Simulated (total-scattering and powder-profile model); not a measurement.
# Thermal motion in the pair distribution function of NaAlI₄

NaAlI₄ in the orthorhombic space group Pnma, with a = 15.051 Å, b = 8.130 Å and c = 8.098 Å. G(r) was computed for neutrons from the same positions with three strengths of thermal motion, and cut at Q = 35 Å⁻¹.

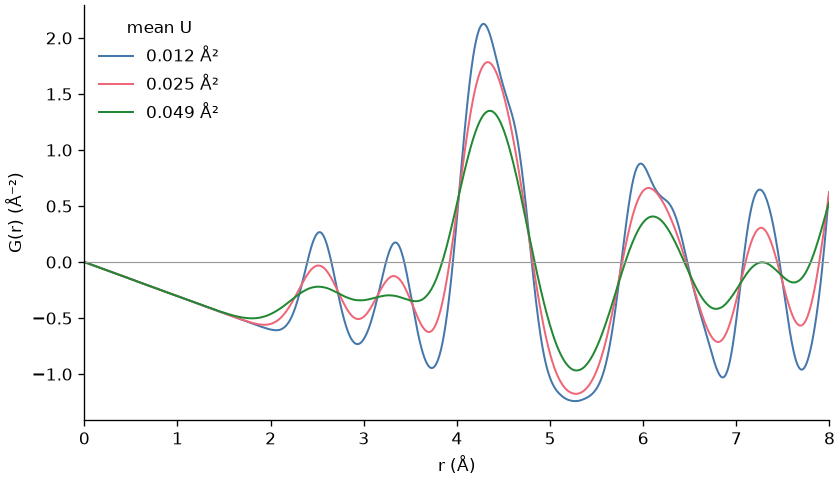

The highest peak shown, at 4.29 Å, sinks from 2.1 to 1.4 Å⁻² as the mean square displacement of the atoms (along one direction) goes from 0.012 to 0.049 Å². A pair's distance spreads by the displacements of both atoms, so its peak has the variance Uᵢ + Uⱼ; the number of pairs, and with it the area, stays. In this model the atoms move independently. Real neighbours move partly together, which keeps the first peaks sharper.
